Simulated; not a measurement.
**Run report: Rh, single-point calculation**

The run: single-point calculation of Rh (5 atoms in the cell). Method and program: DFT, LDA, plane waves, PAW, no spin polarisation.

The structure derives from a Materials Project entry. Figures and captions count atoms from 1; the log counts them from 0 in places.

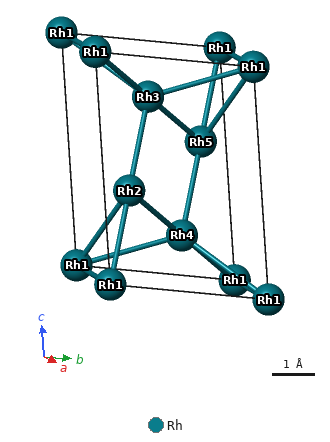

Figure 1. The structure as given in the input (ball-and-stick view of the reduced cell, seen slightly off an axis; atoms are numbered from 1 in the order of the input). Near neighbours in the crystal (not all of them lie inside the picture): Rh has 12 Rh at 2.51 to 2.66 Å.

Key numbers

- outcome: converged
- space group (tolerance 0.01 Å): I4/mmm (139)
- electrons treated: 85
- free energy: −31392.4361 eV
- Fermi energy: 25.078 eV
- gap on the k-point mesh: none (metallic)
- pressure: 25.11 GPa
- largest force (length of the vector): under 0.001 eV/Å
- hardware: 8 threads of AMD EPYC (Zen 3), 189 GiB of memory available, shared host
- wall time: 25 s (CPU time 1.9 min)
- peak memory: 0.93 GiB

Settings chosen away from the usual ones: scf.initial_density.chi_scale set to 0.3; scf.occupations.width set to 0.025 (from 0.1).

Input
```yaml
crystal:
  lattice:
    - [5.6033812138, 2.332e-07, 0.0020548635]
    - [2.332e-07, 5.6033814463, -0.0012715511]
    - [-1.6802769332, -0.5607945519, 1.9812307116]
  atoms:
    - { symbol: Rh, position: [0.0, 0.0, 0.0] }
    - { symbol: Rh, position: [0.2, 0.4, 0.0] }
    - { symbol: Rh, position: [0.4, 0.8, 0.0] }
    - { symbol: Rh, position: [0.6, 0.2, 0.0] }
    - { symbol: Rh, position: [0.8, 0.6, 0.0] }
basis:
  ecutwfc: 420
kpoints:
  mp_grid: { grid: [6, 6, 17] }
hamiltonian:
  xc: lda
scf:
  occupations: { method: gaussian, width: 0.025 }
  initial_density: { chi_scale: 0.3 }
output:
  forces: true
  eigenvalues: true
  stress: true
```

Run as:
```bash
dft run input.yaml --threads 8 --pin off --max-ram 20480MiB --backend cpu --events-out ev --progress --plain --runs-dir out
```

The program's output
```
Engine: dft, x86_64-unknown-linux-gnu
Pseudopotentials: kind: paw
Pseudopotential: Rh, paw, valence charge 17, recommended cutoff 420 eV (normal), Rh.paw
Functional definition: SPW92
  exchange = slater_x
  correlation = pw_c
Crystal: 5 atoms, lattice volume = 62.222 Å³
Basis set: ecut = 420 eV, 1229 PW (Γ)
Bands: 51, of which v1, the nominal top of the filled ones, is band 43 counted from 1 (42 counted from 0)
Symmetry: 10 space group operations
Space group: P-1 (ITA 2), of the structure as read, at distance tolerance 4.0e-5 Å
k-points: 308 of 612
Non-local potential: Rh, projectors of the file, l = 0: 3, l = 1: 2, l = 2: 2, l = 3: 1
PAW form: soft (Blöchl's): semilocal exchange-correlation on the pseudo side does not see the compensation charge
PAW frozen core: Rh, regenerated for the run's functional, and the local potential with it (the file was generated under x = pbe(κ = 0.804, μ = 0.2195149727645171), c = pbe(β = 0.06672455060314922))
PAW one-centre angular grid: Rh, 590 points (default); XC on 64 Gauss nodes
Initial density: superposition of atomic densities (chi_scale 0.3, normalization cell)
Initial wavefunctions: pseudopotential atomic-orbital guess
Functional: x = slater, c = lda
SCF iter   1: F=—  HF=-31395.332041 eV  |F-HF|=—  |Δ(HF+E_count)|=         —  Δρ=1.28e-1  dr2=8.81e0  ethr=3.10e-3  ⟨swp⟩=6.1  Hψ=50715  notcnv=0
preconditioner: auto → Kerker (q_TF=auto, 2.874 Å⁻¹)  [metal: Δε(μ)=0.002 eV  Ē_g=7.299 eV  σ=0.025 eV  W_gap=0.04  n_scr=20 (ndim 8)  ℏωp=31.6 eV  f_vac=0.000  D(μ)=5.71/eV (n_scr^D=72)]
SCF iter   2: F=—  HF=-31393.025109 eV  |F-HF|=—  |Δ(HF+E_count)|=    2.31e0  Δρ=5.96e-2  dr2=1.86e0  ethr=3.10e-3  ⟨swp⟩=2.0  Hψ=26766  notcnv=0  defer=650
SCF iter   3: F=—  HF=-31392.430447 eV  |F-HF|=—  |Δ(HF+E_count)|=   5.95e-1  Δρ=1.13e-2  dr2=2.80e-2  ethr=2.19e-3  ⟨swp⟩=2.0  Hψ=23817  notcnv=0  defer=650
SCF iter   4: F=—  HF=-31392.436346 eV  |F-HF|=—  |Δ(HF+E_count)|=   5.90e-3  Δρ=1.49e-3  dr2=9.43e-4  ethr=3.30e-5  ⟨swp⟩=3.0  Hψ=32778  notcnv=0  defer=645
SCF iter   5: F=—  HF=-31392.436142 eV  |F-HF|=—  |Δ(HF+E_count)|=   2.04e-4  Δρ=3.10e-4  dr2=2.84e-5  ethr=1.11e-6  ⟨swp⟩=2.4  Hψ=25599  notcnv=0  defer=645
SCF iter   6: F=—  HF=-31392.436139 eV  |F-HF|=—  |Δ(HF+E_count)|=   3.64e-6  Δρ=7.57e-5  dr2=2.23e-6  ethr=3.35e-8  ⟨swp⟩=1.1  Hψ=15615  notcnv=0  defer=645
SCF iter   7: F=—  HF=-31392.436138 eV  |F-HF|=—  |Δ(HF+E_count)|=   3.15e-7  Δρ=2.38e-5  dr2=1.56e-7  ethr=2.62e-9  ⟨swp⟩=2.3  Hψ=23801  notcnv=0  defer=645
SCF iter   8: F=-31392.436138 eV  HF=-31392.436138 eV  |F-HF|=4.73e-9  |Δ(HF+E_count)|=   3.50e-8  Δρ=9.41e-6  dr2=1.21e-8  ethr=1.18e-10  ⟨swp⟩=9.6  Hψ=57793  notcnv=0
SCF 1 converged in 8 iterations: F = -31392.436138 eV  dr2 = 1.21e-8
  greatest PAW one-centre occupation: 1.000 electrons in one spin orbital (limit 2), on the Rh atom at site 4 (counted from 0), in its partial waves of l = 0
SCF converged after 8 iterations
Free energy (F): -31392.436138 eV
Harris-Foulkes:  -31392.436138 eV  (|F-HF|=4.73e-9)
Internal energy: -31392.433755 eV  (E = F + TS)
E sigma→0 (E₀):  -31392.434947 eV
Entropy (-TS):   -0.002384 eV (-0.477 meV/atom)
Fermi energy:    25.078241 eV
--- Per-component energies (eV) ---
  E_band       = -226.573654
  E_kinetic    = 2888.369185
  E_local      = -7241.030743  (includes V_loc(G=0)·N_el)
  E_nonlocal   = 1803.542185
  E_hartree    = 2548.123054
  E_xc         = -1111.197569
  E_vxc        = -1401.463474  (∫ρ·V_xc dr)
  E_paw        = -17320.829429  (= ΣΔE_a)
  E_vpaw       = -1372.244426  (= ΣTr[D̂ρ^β])
  E_aug_tail   = 0.003712  (compensation charges beyond the density's cutoff)
  E_ewald      = -12962.526560
  E_core_change = 3.112411  (= ΣΔE_core)
  E_smearing   = -0.002384  (= −TS)
  E_closure    = 0.000000  (closes the sum)
  Σ components = -31392.436138   (vs F -31392.436138, Δ=0.00e0)
--- Forces (eV/Å), atoms counted from 1 ---
  atom   1  Rh     0.00000000     0.00000000    -0.00000000
  atom   2  Rh    -0.00000000     0.00000000     0.00000000
  atom   3  Rh     0.00000000    -0.00000000     0.00000000
  atom   4  Rh     0.00000000     0.00000000     0.00000000
  atom   5  Rh    -0.00000000     0.00000000     0.00000000
  max |Σ_I F_I| component: 8.19e-27 eV/Å
--- Stress (GPa, compression-positive) ---
       37.439238       0.113808       0.065277
        0.113808      37.995308       0.058060
        0.065269       0.058061      -0.092184
  P = ⅓ Tr σ = 25.1141 GPa (251.141 kbar)
--- Band table (eV; the first three rows and the last of 308) ---
  k-point 0: bands = ["-53.9579", "-53.7733", "-53.7733", "-53.7483", "-53.7483", "-22.2478", "-22.2478", "-22.1538", "-22.1538", "-21.7090", "-21.7090", "-21.5955", "-21.5955", "-21.5830", "-21.5830", "-21.5720", "-21.5720", "-21.3809", "-21.3008", "-21.2961", "16.2888", "19.0020", "19.0020", "19.1027", "19.1027", "20.2478", "20.2478", "20.5443", "20.6011", "20.6011", "21.9891", "21.9891", "22.0125", "22.0125", "22.0403", "22.0437", "22.6241", "22.6241", "22.6665", "22.6665", "22.9545", "24.7851", "25.2989", "25.2989", "25.5819", "25.5819", "26.8363", "26.8363", "30.0750", "30.0750", "35.2402"]
  k-point 1: bands = ["-53.9520", "-53.7769", "-53.7672", "-53.7565", "-53.7410", "-22.2429", "-22.2299", "-22.1985", "-22.1177", "-21.7593", "-21.6638", "-21.6184", "-21.6113", "-21.5977", "-21.5755", "-21.5626", "-21.5570", "-21.4130", "-21.3096", "-21.3049", "16.4664", "18.9761", "19.0472", "19.1674", "19.1826", "19.7127", "20.3327", "20.4456", "20.7569", "20.8298", "21.8748", "21.8814", "21.8917", "22.0115", "22.1441", "22.1474", "22.2454", "22.4424", "22.8115", "23.0163", "23.4580", "24.8201", "24.8207", "25.2625", "25.4535", "25.6023", "26.7672", "27.5378", "28.9598", "31.3048", "34.5384"]
  k-point 2: bands = ["-53.9349", "-53.7775", "-53.7645", "-53.7595", "-53.7356", "-22.2336", "-22.2155", "-22.1979", "-22.1102", "-21.8092", "-21.6535", "-21.6254", "-21.6228", "-21.6163", "-21.5730", "-21.5597", "-21.5527", "-21.5043", "-21.3348", "-21.3300", "16.9721", "18.9920", "19.0248", "19.2823", "19.3271", "19.5314", "20.0480", "20.1725", "20.8701", "20.8924", "21.6040", "21.8236", "21.8290", "22.0160", "22.2531", "22.3518", "22.4380", "22.4515", "22.4541", "23.6056", "23.8046", "24.4518", "24.9236", "25.3313", "25.4563", "25.4894", "26.7848", "27.9219", "28.5470", "32.2956", "34.5620"]
  k-point 307: bands = ["-53.7940", "-53.7765", "-53.7659", "-53.7551", "-53.6875", "-22.3284", "-22.1696", "-22.1648", "-22.1514", "-22.1210", "-21.9033", "-21.8979", "-21.7883", "-21.7157", "-21.6663", "-21.6241", "-21.5140", "-21.4944", "-21.4782", "-21.4490", "17.7229", "18.2499", "18.9023", "19.1815", "19.3323", "19.3375", "20.1054", "20.2075", "20.2590", "20.6386", "21.3282", "21.6354", "21.8495", "22.1090", "22.6139", "23.0000", "23.3068", "23.6879", "24.7699", "25.2467", "25.3710", "25.4365", "25.5326", "25.5334", "26.9885", "27.3601", "28.8621", "29.5527", "30.1319", "32.1480", "34.9012"]
```

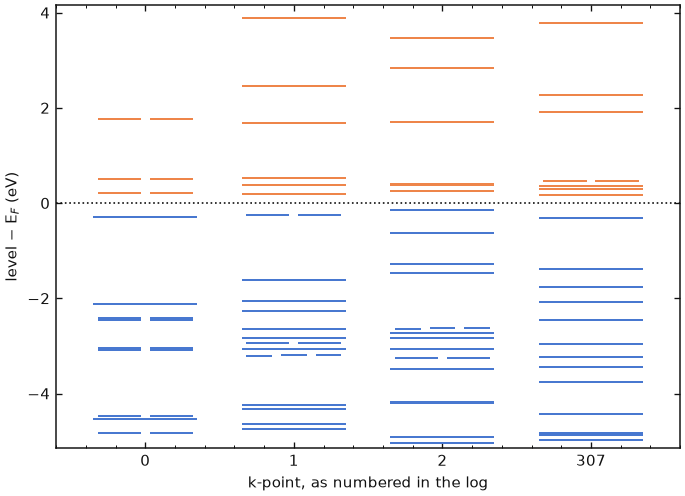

Figure 2. Kohn–Sham levels near the Fermi level (dotted) at the few k-points that the log prints; levels within 0.02 eV of each other stand side by side. The system is metallic on the full mesh.
